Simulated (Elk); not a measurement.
# TlBr: optical spectrum from first principles, part 2 of 2

Aim: the dielectric function of TlBr, and the optical constants that follow from it.

Elk 11.2.3 (patched build); DFT, PBE, all-electron APW+lo, Dirac cores, scalar-relativistic bands, independent-particle optical response without local fields.

So far. Step 2 (Ground state): There is a gap, 2.13 eV on this mesh (points off the mesh can give less), so no carriers' term is needed.

### Step 3. Independent particles (continued)

Re ε, E ∥ x against photon energy:

```
photon energy (eV)  Re ε, E ∥ x
                 0         6.48
                 2         8.14
                 4         10.8
                 6       -0.214
                 8        0.250
                10       -0.435
                12        0.191
                14       -0.191
                16        0.230
                18        0.250
                20        0.315
```

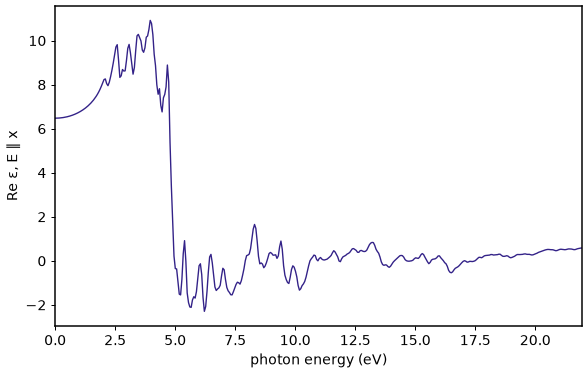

Re ε, E ∥ x against photon energy.

The reflectivity at normal incidence, E ∥ x has structure finer than the step of the table below, so its rows give means over 1 eV, whole bins alone (the curve runs from 0 to 21.9 eV). Peaks (eV: height): 5.0: 46.8, 5.6: 44.6, 6.2: 43.9, 6.7: 37.6, 7.4: 39.0, 10.2: 39.9, 16.6: 34.1.

The reflectivity at normal incidence, E ∥ x by photon energy; means over each step:

```
photon energy (eV)  reflectivity at normal incidence, E ∥ x (%)
                 1                                         19.8
                 2                                         22.9
                 3                                         26.8
                 4                                         33.2
                 5                                         41.9
                 6                                         38.4
                 7                                         35.3
                 8                                         22.6
                 9                                         21.8
                10                                         32.7
                11                                         16.9
                12                                         13.2
                13                                         11.9
                14                                         18.7
                15                                         15.4
                16                                         18.6
                17                                         24.7
                18                                         11.5
                19                                         10.7
                20                                         6.79
                21                                         3.62
```

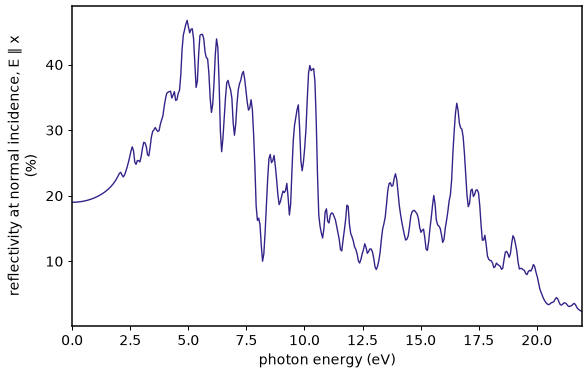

Reflectivity at normal incidence, E ∥ x, plotted against photon energy.

The refractive index n and extinction k by photon energy:

```
photon energy (eV)      n       k
                 0   2.55       0
                 2   2.85  0.0848
                 4   3.47    1.09
                 6   1.60    1.66
                 8   1.03   0.897
                10   1.06    1.25
                12  0.858   0.739
                14  0.729   0.849
                16  0.858   0.712
                18  0.632   0.386
                20  0.605   0.227
```

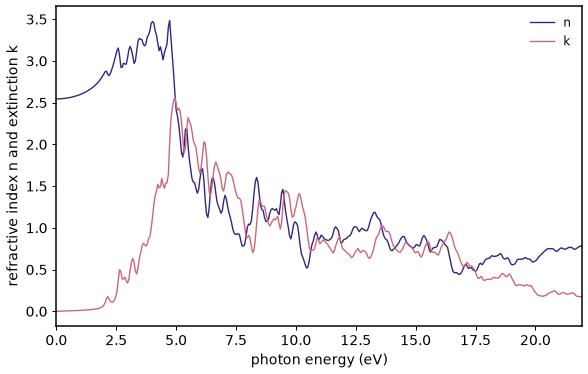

Refractive index n and extinction k against photon energy.

The loss function −Im 1/ε at q → 0, E ∥ x has structure finer than the step of the table below, so its rows give means over 1 eV, whole bins alone (the curve runs from 0 to 21.9 eV). Peaks (eV: height): 7.9: 0.621, 10.6: 1.02, 17.5: 2.32, 19.1: 2.05.

Values under the direct gap are tails of Lorentzian lines. Table of loss function −Im 1/ε at q → 0, E ∥ x by energy loss; means over each step:

```
energy loss (eV)  loss function −Im 1/ε at q → 0, E ∥ x
               1                                0.00136
               2                                0.00735
               3                                 0.0302
               4                                 0.0504
               5                                 0.0856
               6                                  0.174
               7                                  0.233
               8                                  0.414
               9                                  0.360
              10                                  0.397
              11                                  0.744
              12                                  0.694
              13                                  0.575
              14                                  0.701
              15                                  0.808
              16                                  0.811
              17                                   1.56
              18                                   1.73
              19                                   1.68
              20                                   1.36
              21                                  0.891
```

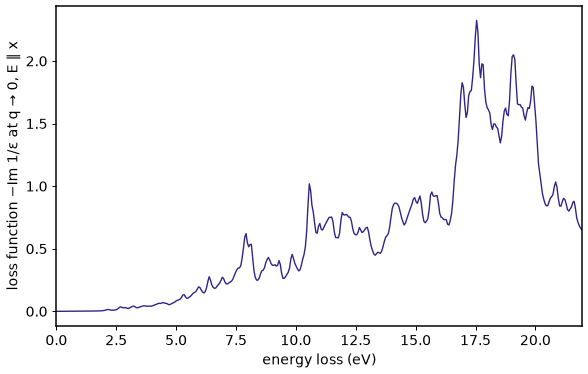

Loss function −Im 1/ε at q → 0, E ∥ x against energy loss.

Optical constants at common wavelengths, from n + ik = √ε:

```
wavelength (nm)     n      k  R (%)     1/α
           1550  2.58  0.009   19.5   14 µm
           1064  2.62  0.014   20.0  5.9 µm
            532  2.91  0.110   24.0  385 nm
            405  3.16  0.457   27.8   70 nm
            365  3.21  0.502   28.6   58 nm
            308  3.47  1.161   34.9   21 nm
            248  2.43  2.485   45.8  7.9 nm
```

Below the direct gap, k and the depth come from the tails of the Lorentzian lines, not from transitions.

### Step 4. Outcome

```
electronic dielectric constant ε∞, mean over x, y and z (by symmetry where fewer were run) (independent particles) : 6.48
main peak of Im epsilon, first axis                                                                                : 4.80 eV
centre of weight of the strongest loss peak in the window, first axis                                              : 18.3 eV
```

At this level (PBE, independent particles) TlBr has ε∞ = 6.48 and n = 2.58 at 1550 nm, and Im ε peaks at 4.8 eV. On the mesh the gap is 2.13 eV and the least direct gap 2.13 eV. Distinct maxima of Im ε, read by a parabola through the highest points, lie at 4.39 eV (9.9), 4.80 eV (15), 5.46 eV (9.7) and 6.13 eV (6.5). Excitons and phonon-assisted transitions are missing, and so are local fields; PBE gaps are as a rule too small, which pulls the onset down and ε∞ up, while the missing spin-orbit coupling works the other way with such heavy atoms. Spin-orbit coupling is left out although heavy atoms are present. The sum runs over mesh points, so small or evenly spaced maxima can still be ripples of the mesh.

Measured cost of the runs behind these results (Elk, PBE, LAPW, TlBr, 2 atoms, k-mesh 9×9×9), all on 4 threads of Arm Neoverse V2, shared host:

| run | wall time |
| --- | --- |
| SCF | 11 s |
| independent-particle spectrum | 1.6 s |

Each time is that of one step. Some steps read the files of earlier runs, which need not all be listed here.

[Machine, clock and banner lines and Python warnings are left out of the logs.]

[Logs are printed without paths, hosts, clocks, repeated set-up lines and the standing remarks that a program may print on its own settings, such as how far it seeks lower states.]

[Hosts, paths, dates, database ids (printed as entryN), source tags and the programs' standing remarks are cut or masked in the printed files.]
